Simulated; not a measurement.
# V_Al (−3) in a 64-atom cell of AlH3 (Fd-3m), part 2 of 2

How does the lattice of AlH3 (Fd-3m) respond to V_Al at charge −3, and which states lie at the filling edge? The model is a cell of 64 host atoms with 1 Al taken out.

Plane-wave PAW DFT, PBEsol; relaxation and single points of a defect supercell at fixed charge in a uniform background.

So far: The structure; Geometry, PBEsol.

## (3) Single point on the relaxed structure

Level of this step: plane-wave PAW DFT, PBEsol; single point of a charged defect supercell on the structure relaxed with PBEsol.

Defect states can disperse in a cell of this size, so the energy is taken again at a 2×2×2 shifted mesh, on the relaxed structure. This run also reports how far each state near the gap is spread.

The sampling is now a 2×2×2 shifted mesh.

The input, qm3.point/input.yaml:

```yaml
crystal:
  checkpoint: "../qm3.relax.run"
  host: checkpoint
total_charge: -3
basis:
  ecutwfc: 420
  xc_grid: 2
hamiltonian:
  xc: pbesol
kpoints:
  mp_grid: { grid: [2, 2, 2], shift: [0.5, 0.5, 0.5] }
scf:
  occupations: { method: fermi_dirac, width: 0.01 }
  max_iter: 60
output:
  forces: true
  eigenvalues: true
  charged_corrections:
    epsilon: 3.61
    static_epsilon: 7.73
    defect_position: [0.625, 0.375, 0.375]
  eigenstates: { localisation: true }
  populations: true
checkpoint:
  read: "../qm3.relax.run"
  write: "../qm3.point.run"
  compress: false
  write_wavefunctions: false
  write_every: 100000
```

Started as:

```bash
> dft run input.yaml --threads 4 --pin off --max-ram 7536MiB --backend cpu --events-out ev --progress --plain --runs-dir out
```

Numbers of over 12 decimals in the logs are rounded to 6 here.

The log of the run:

```text
[...]
crystal.checkpoint: the structure is that of <dir>, a `relax` run, at its step 5: its result, under pbesol at a charge of -3 e; 63 atoms read, 0 with a starting moment; crystal.structure_sha256 for this input is
[...]
Crystal: 63 atoms, lattice volume = 734.122 Å³
Basis set: ecut = 420 eV, 14363 PW (Γ), exchange–correlation on 128×128×128 points (8 copies of the dense FFT grid, shifted against one another)
Bands: 111, of which v1, the nominal top of the filled ones, is band 48 counted from 1 (47 counted from 0)
Symmetry: 1 space group operations
[...]
k-points: 4 of 8 (time reversal used)
[...]
iter 1 solved again at ethr=3.54e-6 eV; its pass at ethr=3.10e-3 eV (dr2=3.39e-3 eV) is discarded
[...]
SCF iter   5: F=-8611.978633 eV  HF=-8611.978633 eV  |F-HF|=5.08e-8  |Δ(HF+E_count)|=   1.02e-7  Δρ=1.54e-6  dr2=3.91e-8  ethr=1.04e-10  ⟨swp⟩=13.0  Hψ=2549  notcnv=0
SCF 1 converged in 5 iterations: F = -8611.978633 eV  dr2 = 3.91e-8
[...]
SCF converged after 5 iterations
Free energy (F): -8611.978633 eV
[...]
Internal energy: -8611.978633 eV  (E = F + TS)
E sigma→0 (E₀):  -8611.978633 eV
Fermi energy:    1.474241 eV
[...]
--- Forces (eV/Å), atoms counted from 1 ---
  atom   1  Al    -0.00175852     0.00121813     0.00194583
  atom   2  Al     0.00215439    -0.00120925    -0.00727210
  [... 3 atoms left out ...]
  atom   6  Al    -0.00631730    -0.01874989    -0.01565292
  [... 3 atoms left out ...]
  atom  10  Al    -0.00811801    -0.01929646    -0.02309078
  [... 3 atoms left out ...]
  atom  14  Al     0.00316857    -0.01436529    -0.01953850
  atom  15  Al    -0.00191378     0.02189446     0.01721752
  [... 3 atoms left out ...]
  atom  19  H      0.01777812    -0.00257919    -0.01071633
  [... 6 atoms left out ...]
  atom  26  H      0.01454006    -0.00906536    -0.00123927
  [... 12 atoms left out ...]
  atom  39  H     -0.01925747     0.01376739     0.01215717
  [... 2 atoms left out ...]
  atom  42  H     -0.01653354     0.00445288     0.01372902
  [... 7 atoms left out ...]
  atom  50  H     -0.01347689     0.01117020     0.00230818
  [... 11 atoms left out ...]
  atom  62  H      0.02553320    -0.01584938    -0.01059578
  [... 1 atom left out ...]
  max |Σ_I F_I| component: 3.44e-6 eV/Å
--- Charged-cell corrections in eV (Makov–Payne, q = -3.000 e, ε = 3.610 of the electrons, 7.730 with the ions) ---
[...]
E_corr1          = +5.645546  (monopole, q²α_M/2εL)
  F Makov-Payne    = n/a  (the rows are of the electrons' constant alone; dft place-levels tells what screens the charge)
[...]
--- Band table (eV) ---
[...]
[... further k-points left out ...]
--- Löwdin populations: 63 sites ---
  site symbol       q [e]
     0     Al      2.4015
     1     Al      2.4013
  [... 3 atoms left out ...]
     5     Al      2.4947
  [... 3 atoms left out ...]
     9     Al      2.4948
  [... 3 atoms left out ...]
    13     Al      2.4931
    14     Al      2.4934
  [... 3 atoms left out ...]
    18      H      1.1901
  [... 6 atoms left out ...]
    25      H      1.1900
  [... 12 atoms left out ...]
    38      H      1.1903
  [... 2 atoms left out ...]
    41      H      1.1903
  [... 7 atoms left out ...]
    49      H      1.1901
  [... 11 atoms left out ...]
    61      H      1.1904
  [... 1 atom left out ...]
  spilling = 0.012756 (of n_electrons = 96.000000)
```

Elapsed: 18 s, on 4 threads of Arm Neoverse V1, shared host; peak memory 1.7 GiB; 65 s of CPU time.

Reading the cycles: dr2 is the Hartree energy of the density residual (eV), the measure of convergence; HF is the Harris–Foulkes estimate of the energy, which meets the free energy F at convergence.

Under PBEsol at a 2×2×2 shifted mesh the largest force component on this structure is 0.04 eV/Å.

States next to the filling edge at the first k-point, on the run's own zero (eigenstates.tsv). The participation number counts the atoms that a state is spread over, of 63; bands count from 0.

```tsv
spin	band	energy (eV)	occupation	participation	largest share on	share
both	42	-1.077	2.00	33.2	H33	0.07
both	43	-0.878	2.00	21.6	H39	0.13
both	44	-0.730	2.00	15.0	H50	0.12
both	45	-0.544	2.00	28.3	H19	0.07
both	46	-0.127	2.00	14.3	H42	0.12
both	47	-0.012	2.00	14.0	H39	0.17
both	48	2.955	0.00	41.1	Al11	0.04
both	49	3.047	0.00	43.3	Al3	0.08
both	50	3.228	0.00	39.5	Al1	0.06
both	51	3.258	0.00	51.8	Al14	0.03
both	52	3.438	0.00	56.2	H40	0.02
```

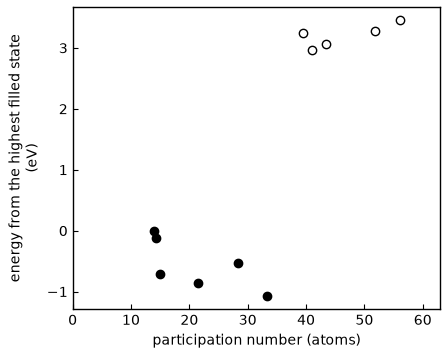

States next to the filling edge at the first k-point: energy against spread. Filled marks are occupied, open marks empty.

Under PBEsol at the first k-point of a 2×2×2 shifted mesh, the highest filled state is spread over 14 of 63 atoms, and the lowest empty one, 2.97 eV above it, is spread over 41 of 63 atoms.

Löwdin populations of the atoms near the centre, and their excess over far atoms of the same element, which can also hold differences between inequivalent host sites (the log counts sites from 0):

```tsv
atom	distance from the centre (Å)	electrons	excess
H42	1.72	1.190	-0.028
H50	1.73	1.190	-0.028
H26	1.73	1.190	-0.028
H19	1.74	1.190	-0.028
H39	1.74	1.190	-0.028
H62	1.75	1.190	-0.028
Al15	3.05	2.493	0.105
Al14	3.05	2.493	0.104
```

## (4) What came out

```json
{"charge": "−3", "total moment": "none, the run has no spin polarisation", "energy gained in the first finished relaxation of this state as set up": "1.77 eV, from the randomly displaced start", "largest displacement from the ideal sites": "0.14 Å", "atoms nearest to the centre": "H 1.72, H 1.73, H 1.73, H 1.74, H 1.74, H 1.75 Å", "highest filled state at the first k-point": "spread over 14 of 63 atoms", "lowest empty state at the first k-point": "2.97 eV above it, spread over 41 of 63 atoms"}
```

**Reading.** At charge −3 the cell relaxes by 1.77 eV from its start (a figure that depends in part on that start) in its first finished relaxation; after the last one (PBEsol) atoms stand up to 0.14 Å from the ideal sites; at the first k-point the highest filled state is spread over 14 of 63 atoms and the lowest empty one lies 2.97 eV above it. The energy fell by 1.766 eV from the randomly displaced start; against the sites as typed, Al15 ends farthest off, by 0.14 Å, once the mean shift is taken out. What this leaves open: PBEsol makes the gap too small and tends to spread out bound carriers.

[Logs are printed without paths, hosts, clocks, repeated set-up lines and the standing remarks that a program may print on its own settings, such as how far it seeks lower states.]

[Hosts, paths, dates, database ids (printed as entryN), source tags and the programs' standing remarks are cut or masked in the printed files.]

[A defect's name tells the site on which it was built; relaxed atoms can leave that site.]

[For some hosts the program warned that the k-mesh of the response run may be too coarse for force constants and the static dielectric constant; such warnings are not shown here.]
